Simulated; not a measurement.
# KCl: the best doping with electrons

Sylvite (KCl), cubic, space group Fm3̄m (No. 225), a = 6.293 Å, at 600 K. Bands from Quantum ESPRESSO (PBEsol and spin–orbit coupling, 14 × 14 × 14 k-points) were interpolated to a fine mesh. The curves assume rigid bands and one relaxation time τ for all carriers.

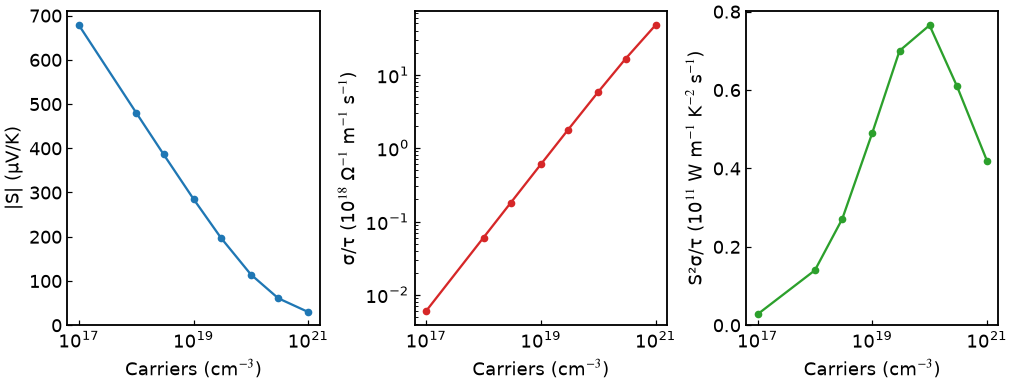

|S| falls with doping while the conductivity rises, so their combination S²σ has a best doping. Of the dopings shown, 10²⁰ cm⁻³ gives the largest S²σ/τ, 7.65 × 10¹⁰ W m⁻¹ K⁻² s⁻¹, with |S| = 114 µV/K. To turn this into a power factor one needs τ, which these bands don't give: with τ = 10 fs it would be 7.6 µW cm⁻¹ K⁻². A crystal with so wide a gap can hardly be doped like this; the curves show what its bands alone would give.

Unless a measurement is named, the values are calculated.

Wall times in the study that this comes from, which may hold more runs than are used here (KCl, 2 atoms, cutoff 74 Ry), on shared hosts:

| program | run | level | k-mesh | dense mesh | hardware | runs | wall time |
| --- | --- | --- | --- | --- | --- | --- | --- |
| Quantum ESPRESSO's pw.x | SCF | PBEsol | 6×6×6 | – | 4 MPI ranks of AMD EPYC 7R32 (Zen 2) | 8 | 4.4 to 10 s each |
| Quantum ESPRESSO's pw.x | states at fixed density | PBEsol | 18×18×18 | 18×18×18 | 4 MPI ranks of AMD EPYC 7R32 (Zen 2) | 1 | 44 s |
| Quantum ESPRESSO's pw.x | bands at fixed density | PBEsol | – | – | 4 MPI ranks of AMD EPYC 7R32 (Zen 2) | 7 | 1.8 to 22 s each |
| Quantum ESPRESSO's ph.x | phonons by linear response | PBEsol | 6×6×6 | – | 4 MPI ranks of AMD EPYC 7R32 (Zen 2) | 1 | 65 s |
| Quantum ESPRESSO's dynmat.x | zone-centre modes, IR and Raman | PBEsol | 6×6×6 | – | 1 thread of AMD EPYC 7R32 (Zen 2) | 2 | 0.6 s each |
| Quantum ESPRESSO's pw.x | SCF | PBEsol, spin-orbit | 6×6×6 | – | 4 MPI ranks of AMD EPYC 7R32 (Zen 2) | 1 | 14 s |
| Quantum ESPRESSO's pw.x | states at fixed density | PBEsol, spin-orbit | 14×14×14 | 14×14×14 | 4 MPI ranks of AMD EPYC 7R32 (Zen 2) | 1 | 1.8 min |
| Quantum ESPRESSO's pw.x | bands at fixed density | PBEsol, spin-orbit | – | – | 4 MPI ranks of AMD EPYC 7R32 (Zen 2) | 1 | 1.8 min |

Each time is that of one step. Some steps read the files of earlier runs, which need not all be listed here.

[This study's Quantum ESPRESSO runs used version 7.5.]
